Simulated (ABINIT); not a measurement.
# PbBrCl (P4/nmm): G0W0 with ABINIT, start to end, part 2 of 3

How does a plane-wave GW calculation on PbBrCl (P4/nmm) run from the first input to the gap?

ABINIT 10.8.3; LDA and many-body steps on it, plane waves. Known limits of the many-body steps: not at the basis limit; no spin-orbit coupling; coarse k mesh.

So far. Step 2 (Ground state): The gap is indirect, with the least direct gap 0.14 eV higher.

## 3. Bands along the symmetry lines

Level of this step: DFT, LDA, plane waves, norm-conserving pseudopotentials (ABINIT).

The cheap functional maps the bands first; the places of the edges decide which points the dearer methods must see.

The input, run.abi:

```
acell 3*1.0 Angstrom
rprim 
  4.703055000000 0.000000000000 0.000000000000
  0.000000000000 4.703055000000 0.000000000000
  0.000000000000 0.000000000000 7.902407000000
ntypat 3
znucl 82 35 17
natom 6
typat 1 1 2 2 3 3
xred 
  0.500000000000 0.000000000000 0.766938000000
  0.000000000000 0.500000000000 0.233062000000
  0.000000000000 0.500000000000 0.635174000000
  0.500000000000 0.000000000000 0.364826000000
  0.000000000000 0.000000000000 0.000000000000
  0.500000000000 0.500000000000 0.000000000000
pp_dirpath "pseudos"
pseudos "Pb.upf, Br.upf, Cl.upf"
ecut 34
iscf -2
irdden 1
kptopt 0
nkpt 75
kpt 
  0.00000000 0.00000000 0.00000000
  0.00000000 0.06250000 0.00000000
  0.00000000 0.12500000 0.00000000
  0.00000000 0.18750000 0.00000000
  0.00000000 0.25000000 0.00000000
  0.00000000 0.31250000 0.00000000
  0.00000000 0.37500000 0.00000000
  0.00000000 0.43750000 0.00000000
  0.00000000 0.50000000 0.00000000
  0.06250000 0.50000000 0.00000000
  0.12500000 0.50000000 0.00000000
  0.18750000 0.50000000 0.00000000
  0.25000000 0.50000000 0.00000000
  0.31250000 0.50000000 0.00000000
  0.37500000 0.50000000 0.00000000
  0.43750000 0.50000000 0.00000000
  0.50000000 0.50000000 0.00000000
  0.43750000 0.43750000 0.00000000
  0.37500000 0.37500000 0.00000000
  0.31250000 0.31250000 0.00000000
  0.25000000 0.25000000 0.00000000
  0.18750000 0.18750000 0.00000000
  0.12500000 0.12500000 0.00000000
  0.06250000 0.06250000 0.00000000
  0.00000000 0.00000000 0.00000000
  0.00000000 0.00000000 0.06250000
  0.00000000 0.00000000 0.12500000
  0.00000000 0.00000000 0.18750000
  0.00000000 0.00000000 0.25000000
  0.00000000 0.00000000 0.31250000
  0.00000000 0.00000000 0.37500000
  0.00000000 0.00000000 0.43750000
  0.00000000 0.00000000 0.50000000
  0.00000000 0.06250000 0.50000000
  0.00000000 0.12500000 0.50000000
  0.00000000 0.18750000 0.50000000
  0.00000000 0.25000000 0.50000000
  0.00000000 0.31250000 0.50000000
  0.00000000 0.37500000 0.50000000
  0.00000000 0.43750000 0.50000000
  0.00000000 0.50000000 0.50000000
  0.06250000 0.50000000 0.50000000
  0.12500000 0.50000000 0.50000000
  0.18750000 0.50000000 0.50000000
  0.25000000 0.50000000 0.50000000
  0.31250000 0.50000000 0.50000000
  0.37500000 0.50000000 0.50000000
  0.43750000 0.50000000 0.50000000
  0.50000000 0.50000000 0.50000000
  0.43750000 0.43750000 0.50000000
  0.37500000 0.37500000 0.50000000
  0.31250000 0.31250000 0.50000000
  0.25000000 0.25000000 0.50000000
  0.18750000 0.18750000 0.50000000
  0.12500000 0.12500000 0.50000000
  0.06250000 0.06250000 0.50000000
  0.00000000 0.00000000 0.50000000
  0.00000000 0.50000000 0.00000000
  0.00000000 0.50000000 0.06250000
  0.00000000 0.50000000 0.12500000
  0.00000000 0.50000000 0.18750000
  0.00000000 0.50000000 0.25000000
  0.00000000 0.50000000 0.31250000
  0.00000000 0.50000000 0.37500000
  0.00000000 0.50000000 0.43750000
  0.00000000 0.50000000 0.50000000
  0.50000000 0.50000000 0.00000000
  0.50000000 0.50000000 0.06250000
  0.50000000 0.50000000 0.12500000
  0.50000000 0.50000000 0.18750000
  0.50000000 0.50000000 0.25000000
  0.50000000 0.50000000 0.31250000
  0.50000000 0.50000000 0.37500000
  0.50000000 0.50000000 0.43750000
  0.50000000 0.50000000 0.50000000
istwfk *1
nband 53
nbdbuf 2
tolwfr 1e-08
nstep 40
prtwf 0
prtvol 0
indata_prefix "in"
outdata_prefix "out"
tmpdata_prefix "tmp"
```

Run with:

```
> OMP_NUM_THREADS=1 mpirun -n 4 abinit run.abi > log
```

Numbers of over 12 decimals in the logs are rounded to 6 here.

The program printed:

```text
.Version 10.8.3 of ABINIT. v10.8.2 released Aug 2026.

 Symmetries : space group P4/n m m (#129); Bravais tP (primitive tetrag.)
[... echo of the input left out ...]
== DATASET  1 ==================================================================
-   mpi_nproc: 4, omp_nthreads: 1 (-1 if OMP is not activated)

--- !DatasetInfo
iteration_state: {dtset: 1, }
dimensions: {natom: 6, nkpt: 75, mband: 53, nsppol: 1, nspinor: 1, nspden: 1, mpw: 11248, }
cutoff_energies: {ecut:  34.0, pawecutdg:  -1.0, }
electrons: {nelect:   9.20000000E+01, charge:   0.00000000E+00, occopt:   1.00000000E+00, tsmear:   1.00000000E-02, }

 Real(R)+Recip(G) space primitive vectors, cartesian coordinates (Bohr,Bohr^-1):
 R(1)=  8.8874859  0.0000000  0.0000000  G(1)=  0.1125178  0.0000000  0.0000000
 R(2)=  0.0000000  8.8874859  0.0000000  G(2)=  0.0000000  0.1125178  0.0000000
 R(3)=  0.0000000  0.0000000 14.9333850  G(3)=  0.0000000  0.0000000  0.0669641
 Unit cell volume ucvol=  1.1795493E+03 bohr^3
 Angles (23,13,12)=  9.00000000E+01  9.00000000E+01  9.00000000E+01 degrees

 getcut: wavevector=  0.0000  0.0000  0.0000  ngfft=  48  48  80
         ecut(hartree)=     34.000   => boxcut(ratio)=   2.04093

--- Pseudopotential description ------------------------------------------------
- Pb Generated using ONCVPSP code by D. R. Hamann
- 82.00000  22.00000  180309                  znucl, zion, pspdat
12 -1012 2 -1 1638                            pspcod,pspxc,lmax,lloc,mmax
     nproj     2     2     2
  pspatm : epsatm=   27.30978712
         --- l  ekb(1:nproj) -->
             0   16.851372    2.162897
             1    7.374276    1.238028
             2    3.349308    0.414357
 pspatm: atomic psp has been read  and splines computed

- Br Generated using ONCVPSP code by D. R. Hamann
- 35.00000  17.00000  201210                  znucl, zion, pspdat
12 -1012 2 -1 1084                            pspcod,pspxc,lmax,lloc,mmax
     nproj     2     2     2
  pspatm : epsatm=   31.36108882
         --- l  ekb(1:nproj) -->
[...]
pspatm: atomic psp has been read  and splines computed

- Cl Generated using ONCVPSP code by D. R. Hamann
- 17.00000   7.00000  180309                  znucl, zion, pspdat
12 -1012 2 -1 1016                            pspcod,pspxc,lmax,lloc,mmax
     nproj     2     2     2
  pspatm : epsatm=    8.88507506
         --- l  ekb(1:nproj) -->
[...]
pspatm: atomic psp has been read  and splines computed

--------------------------------------------------------------------------------

================================================================================
 prteigrs : about to open file out_EIG
 Non-SCF case, kpt    1 (  0.00000  0.00000  0.00000), residuals and eigenvalues=
  4.79E-09  4.64E-09  2.62E-09  4.26E-09  3.74E-09  7.23E-09  2.62E-09  5.05E-09
  5.36E-09  2.21E-09  1.21E-09  2.69E-09  1.47E-09  6.18E-09  1.99E-09  6.88E-09
[...]
1.5891E-03  1.5891E-03  5.3994E-02  5.3994E-02  5.6723E-02  5.6723E-02
  6.1208E-02  6.1208E-02  8.5593E-02  8.5593E-02  2.3663E-01  2.3663E-01
[...]
--- !ResultsGS
iteration_state: {dtset: 1, }
comment   : Summary of ground state results
lattice_vectors:
- [  8.8874859,   0.0000000,   0.0000000, ]
- [  0.0000000,   8.8874859,   0.0000000, ]
- [  0.0000000,   0.0000000,  14.9333850, ]
lattice_lengths: [   8.88749,    8.88749,   14.93338, ]
lattice_angles: [ 90.000,  90.000,  90.000, ] # degrees, (23, 13, 12)
lattice_volume:   1.1795493E+03
convergence: {deltae:  0.000E+00, res2:  0.000E+00, residm:  9.999E-09, diffor:  0.000E+00, }
etotal    :  -7.32323852E+02
entropy   :   0.00000000E+00
fermie    :   9.48618493E-02
cartesian_stress_tensor: null
pressure_GPa: null
xred      :
- [  5.0000E-01,   0.0000E+00,   7.6694E-01, Pb]
- [  0.0000E+00,   5.0000E-01,   2.3306E-01, Pb]
- [  0.0000E+00,   5.0000E-01,   6.3517E-01, Br]
- [  5.0000E-01,   0.0000E+00,   3.6483E-01, Br]
- [  0.0000E+00,   0.0000E+00,   0.0000E+00, Cl]
- [  5.0000E-01,   5.0000E-01,   0.0000E+00, Cl]
cartesian_forces: null
force_length_stats: {min: null, max: null, mean: null, }

 Integrated electronic density in atomic spheres:
 ------------------------------------------------
 Atom  Sphere_radius  Integrated_density
[...]
================================================================================

 ----iterations are completed or convergence reached----

 Mean square residual over all n,k,spin=   52.130E-10; max=  99.994E-10
 reduced coordinates (array xred) for    6 atoms
[...]
0.000000000000      0.000000000000      0.000000000000
       0.500000000000      0.500000000000      0.000000000000

 cartesian coordinates (angstrom) at end:
    1      2.351527     0.000000     6.060656
    2      0.000000     2.351527     1.841751
    3      0.000000     2.351527     5.019403
    4      2.351527     0.000000     2.883004
    5      0.000000     0.000000     0.000000
    6      2.351527     2.351527     0.000000
 length scales=  1.889726125908  1.889726125908  1.889726125908 bohr
              =  1.000000000000  1.000000000000  1.000000000000 angstroms
 prteigrs : about to open file out_EIG
 Eigenvalues (hartree) for nkpt=  75  k points:
 kpt#   1, nband= 53, wtk=  1.00000, kpt=  0.0000  0.0000  0.0000 (reduced coord)
[...]
kpt#   2, nband= 53, wtk=  1.00000, kpt=  0.0000  0.0625  0.0000 (reduced coord)
[...]
kpt#   3, nband= 53, wtk=  1.00000, kpt=  0.0000  0.1250  0.0000 (reduced coord)
[...]
kpt#  74, nband= 53, wtk=  1.00000, kpt=  0.5000  0.5000  0.4375 (reduced coord)
[...]
0.28525    0.28525    0.30127    0.30127    0.42646
 kpt#  75, nband= 53, wtk=  1.00000, kpt=  0.5000  0.5000  0.5000 (reduced coord)
[...]
-0.16318   -0.16318   -0.02353   -0.02353    0.00159    0.00159    0.05399    0.05399
   0.05672    0.05672    0.06121    0.06121    0.08559    0.08559    0.23663    0.23663
   0.28625    0.28625    0.30184    0.30184    0.42750

== END DATASET(S) ==============================================================
================================================================================

 -outvars: echo values of variables after computation  --------
            nband          53
             nkpt          75
          spgroup         129
 [... the other variables as echoed above ...]

 Calculation completed.
```

The job ended after 3.9 min (4 MPI ranks of Arm Neoverse V1, shared host; peak memory 1 GiB).

Numbers from this step:

```
gap                        : 2.894 eV
k of the valence top       : 0, 0, 0.5
k of the conduction bottom : 0.3125, 0.3125, 0.5
least direct gap           : 3.085 eV
```

The gap is 2.894 eV, −0.053 eV from the run before at this level.

Electronic bands along the path, in eV, zero at the top of the highest filled band:

| point | band 43 | band 44 | band 45 | band 46 | band 47 | band 48 | band 49 | band 50 |
| --- | --- | --- | --- | --- | --- | --- | --- | --- |
| Γ | -0.74 | -0.53 | -0.53 | -0.52 | 3.83 | 3.92 | 3.92 | 4.06 |
| X | -0.51 | -0.51 | -0.22 | -0.22 | 3.53 | 3.53 | 3.73 | 3.73 |
| M | -0.19 | -0.19 | -0.11 | -0.11 | 4.21 | 4.21 | 4.50 | 4.50 |
| Γ | -0.74 | -0.53 | -0.53 | -0.52 | 3.83 | 3.92 | 3.92 | 4.06 |
| Z | -0.28 | -0.28 | -0.24 | 0.00 | 3.14 | 3.32 | 4.37 | 4.37 |
| R | -0.54 | -0.54 | -0.13 | -0.13 | 3.27 | 3.27 | 3.89 | 3.89 |
| A | -0.92 | -0.92 | -0.25 | -0.25 | 3.86 | 3.86 | 5.21 | 5.21 |
| Z | -0.28 | -0.28 | -0.24 | 0.00 | 3.14 | 3.32 | 4.37 | 4.37 |
| jump to X | -0.51 | -0.51 | -0.22 | -0.22 | 3.53 | 3.53 | 3.73 | 3.73 |
| R | -0.54 | -0.54 | -0.13 | -0.13 | 3.27 | 3.27 | 3.89 | 3.89 |
| jump to M | -0.19 | -0.19 | -0.11 | -0.11 | 4.21 | 4.21 | 4.50 | 4.50 |
| A | -0.92 | -0.92 | -0.25 | -0.25 | 3.86 | 3.86 | 5.21 | 5.21 |

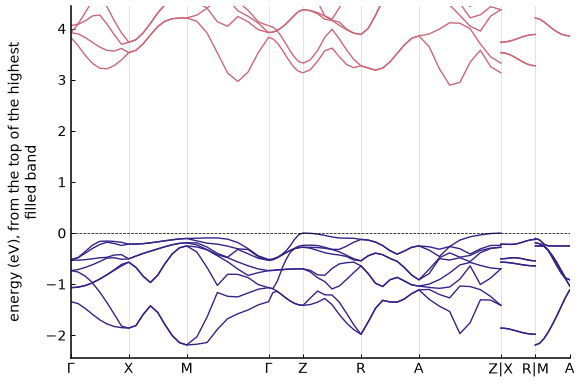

Electronic bands along the path; lines of filled and empty bands in two colours.

## 4. Empty states on the mesh, 2×2×1 mesh, 177 bands

The sums over transitions need many empty states on a uniform mesh; this step solves for them.

The input, run.abi:

```
acell 3*1.0 Angstrom
rprim 
  4.703055000000 0.000000000000 0.000000000000
  0.000000000000 4.703055000000 0.000000000000
  0.000000000000 0.000000000000 7.902407000000
ntypat 3
znucl 82 35 17
natom 6
typat 1 1 2 2 3 3
xred 
  0.500000000000 0.000000000000 0.766938000000
  0.000000000000 0.500000000000 0.233062000000
  0.000000000000 0.500000000000 0.635174000000
  0.500000000000 0.000000000000 0.364826000000
  0.000000000000 0.000000000000 0.000000000000
  0.500000000000 0.500000000000 0.000000000000
pp_dirpath "pseudos"
pseudos "Pb.upf, Br.upf, Cl.upf"
ecut 34
ngkpt 2 2 1
nshiftk 1
shiftk 0 0 0
kptopt 1
chksymbreak 0
iscf -2
irdden 1
istwfk *1
nband 177
nbdbuf 16
tolwfr 1e-09
nstep 60
prtvol 0
indata_prefix "in"
outdata_prefix "out"
tmpdata_prefix "tmp"
```

Run with:

```
> OMP_NUM_THREADS=1 mpirun -n 3 abinit run.abi > log
```

The program printed:

```text
.Version 10.8.3 of ABINIT. v10.8.2 released Aug 2026.

 Symmetries : space group P4/n m m (#129); Bravais tP (primitive tetrag.)
[... echo of the input left out ...]
== DATASET  1 ==================================================================
-   mpi_nproc: 3, omp_nthreads: 1 (-1 if OMP is not activated)

--- !DatasetInfo
iteration_state: {dtset: 1, }
dimensions: {natom: 6, nkpt: 3, mband: 177, nsppol: 1, nspinor: 1, nspden: 1, mpw: 11227, }
cutoff_energies: {ecut:  34.0, pawecutdg:  -1.0, }
electrons: {nelect:   9.20000000E+01, charge:   0.00000000E+00, occopt:   1.00000000E+00, tsmear:   1.00000000E-02, }

 Real(R)+Recip(G) space primitive vectors, cartesian coordinates (Bohr,Bohr^-1):
 R(1)=  8.8874859  0.0000000  0.0000000  G(1)=  0.1125178  0.0000000  0.0000000
 R(2)=  0.0000000  8.8874859  0.0000000  G(2)=  0.0000000  0.1125178  0.0000000
 R(3)=  0.0000000  0.0000000 14.9333850  G(3)=  0.0000000  0.0000000  0.0669641
 Unit cell volume ucvol=  1.1795493E+03 bohr^3
 Angles (23,13,12)=  9.00000000E+01  9.00000000E+01  9.00000000E+01 degrees

 getcut: wavevector=  0.0000  0.0000  0.0000  ngfft=  48  48  80
         ecut(hartree)=     34.000   => boxcut(ratio)=   2.04093

--- Pseudopotential description ------------------------------------------------
- Pb Generated using ONCVPSP code by D. R. Hamann
- 82.00000  22.00000  180309                  znucl, zion, pspdat
12 -1012 2 -1 1638                            pspcod,pspxc,lmax,lloc,mmax
     nproj     2     2     2
  pspatm : epsatm=   27.30978712
         --- l  ekb(1:nproj) -->
             0   16.851372    2.162897
             1    7.374276    1.238028
             2    3.349308    0.414357
 pspatm: atomic psp has been read  and splines computed

- Br Generated using ONCVPSP code by D. R. Hamann
- 35.00000  17.00000  201210                  znucl, zion, pspdat
12 -1012 2 -1 1084                            pspcod,pspxc,lmax,lloc,mmax
     nproj     2     2     2
  pspatm : epsatm=   31.36108882
         --- l  ekb(1:nproj) -->
[...]
pspatm: atomic psp has been read  and splines computed

- Cl Generated using ONCVPSP code by D. R. Hamann
- 17.00000   7.00000  180309                  znucl, zion, pspdat
12 -1012 2 -1 1016                            pspcod,pspxc,lmax,lloc,mmax
     nproj     2     2     2
  pspatm : epsatm=    8.88507506
         --- l  ekb(1:nproj) -->
[...]
pspatm: atomic psp has been read  and splines computed

--------------------------------------------------------------------------------

================================================================================
 prteigrs : about to open file out_EIG
 Non-SCF case, kpt    1 (  0.00000  0.00000  0.00000), residuals and eigenvalues=
  3.41E-10  3.36E-10  2.72E-10  3.28E-10  1.65E-10  2.01E-10  1.77E-10  1.89E-10
  1.34E-10  1.60E-10  1.29E-10  1.47E-10  9.21E-11  1.65E-10  1.77E-10  1.16E-10
  1.12E-10  1.48E-10  2.74E-10  1.77E-10  9.11E-10  8.18E-10  1.30E-10  6.82E-10
[...]
4.18E-05
 -5.0035E+00 -5.0035E+00 -2.8555E+00 -2.8555E+00 -2.8555E+00 -2.8555E+00
 -2.8545E+00 -2.8545E+00 -2.0734E+00 -2.0734E+00 -2.0734E+00 -2.0734E+00
 -2.0730E+00 -2.0730E+00 -2.0730E+00 -2.0730E+00 -2.0729E+00 -2.0729E+00
[...]
1.5245E+00  1.5314E+00  1.5317E+00  1.5338E+00  1.5338E+00  1.5338E+00
  1.5518E+00  1.5558E+00  1.6137E+00  1.6137E+00  1.6163E+00  1.6163E+00
[...]
prteigrs : prtvol=0 or 1, do not print more k-points.

--- !ResultsGS
iteration_state: {dtset: 1, }
comment   : Summary of ground state results
lattice_vectors:
- [  8.8874859,   0.0000000,   0.0000000, ]
- [  0.0000000,   8.8874859,   0.0000000, ]
- [  0.0000000,   0.0000000,  14.9333850, ]
lattice_lengths: [   8.88749,    8.88749,   14.93338, ]
lattice_angles: [ 90.000,  90.000,  90.000, ] # degrees, (23, 13, 12)
lattice_volume:   1.1795493E+03
convergence: {deltae:  0.000E+00, res2:  0.000E+00, residm:  9.989E-10, diffor:  0.000E+00, }
etotal    :  -7.32323852E+02
entropy   :   0.00000000E+00
fermie    :   9.48618493E-02
cartesian_stress_tensor: null
pressure_GPa: null
xred      :
- [  5.0000E-01,   0.0000E+00,   7.6694E-01, Pb]
- [  0.0000E+00,   5.0000E-01,   2.3306E-01, Pb]
- [  0.0000E+00,   5.0000E-01,   6.3517E-01, Br]
- [  5.0000E-01,   0.0000E+00,   3.6483E-01, Br]
- [  0.0000E+00,   0.0000E+00,   0.0000E+00, Cl]
- [  5.0000E-01,   5.0000E-01,   0.0000E+00, Cl]
cartesian_forces: null
force_length_stats: {min: null, max: null, mean: null, }

 Integrated electronic density in atomic spheres:
 ------------------------------------------------
 Atom  Sphere_radius  Integrated_density
[...]
================================================================================

 ----iterations are completed or convergence reached----

 Mean square residual over all n,k,spin=   48.143E-11; max=  99.887E-11
 reduced coordinates (array xred) for    6 atoms
[...]
0.000000000000      0.000000000000      0.000000000000
       0.500000000000      0.500000000000      0.000000000000

 cartesian coordinates (angstrom) at end:
    1      2.351527     0.000000     6.060656
    2      0.000000     2.351527     1.841751
    3      0.000000     2.351527     5.019403
    4      2.351527     0.000000     2.883004
    5      0.000000     0.000000     0.000000
    6      2.351527     2.351527     0.000000
 length scales=  1.889726125908  1.889726125908  1.889726125908 bohr
              =  1.000000000000  1.000000000000  1.000000000000 angstroms
 prteigrs : about to open file out_EIG
 Eigenvalues (hartree) for nkpt=   3  k points:
 kpt#   1, nband=177, wtk=  0.25000, kpt=  0.0000  0.0000  0.0000 (reduced coord)
[...]
1.51858    1.51858    1.52450    1.53136    1.53174    1.53383    1.53383    1.53385
   1.55180    1.55576    1.61368    1.61368    1.61631    1.61631    1.63602    1.67408
   1.67762
 prteigrs : prtvol=0 or 1, do not print more k-points.

== END DATASET(S) ==============================================================
================================================================================

 -outvars: echo values of variables after computation  --------
            nband         177
             nkpt           3
          spgroup         129
 [... the other variables as echoed above ...]

 Calculation completed.
```

Run time: 96 s. Hardware: 3 MPI ranks; peak memory 0.41 GiB; 4.8 min of CPU time.

This step gave:

```yaml
gap: 3.637 eV
k_of_the_valence_top: 0.5, 0.5, 0
k_of_the_conduction_bottom: 0.5, 0, 0
least_direct_gap: 3.748 eV
k_points_computed: 3
lowest_point_of_the_top_converged_band_above_the_valence_top: 38.85 eV
```

On this mesh the gap is 3.637 eV. The earlier step found 2.947 eV, so this mesh misses an edge.

(Continued in part 3 of 3.)

[Paths, hosts, dates, memory and timing lines, banners, echoed tables and standing remarks are left out of the program output.]

[Logs are printed without paths, hosts, clocks, repeated set-up lines and the standing remarks that a program may print on its own settings, such as how far it seeks lower states.]

[Runs of the session that timed out or met a known fault of the program may be left out.]

[Hosts, paths, dates, database ids (printed as entryN), source tags and the programs' standing remarks are cut or masked in the printed files.]

[G0W0 gaps are taken among the corrected bands and points alone; a level outside them can change the order at an edge.]

[Where the unnamed code stands beside ABINIT at settings called matched, ABINIT's density can come from a denser mesh and the files from another edition; pairs whose starting gaps differed by over 0.03 eV were left out, so agreement reads better than it is.]
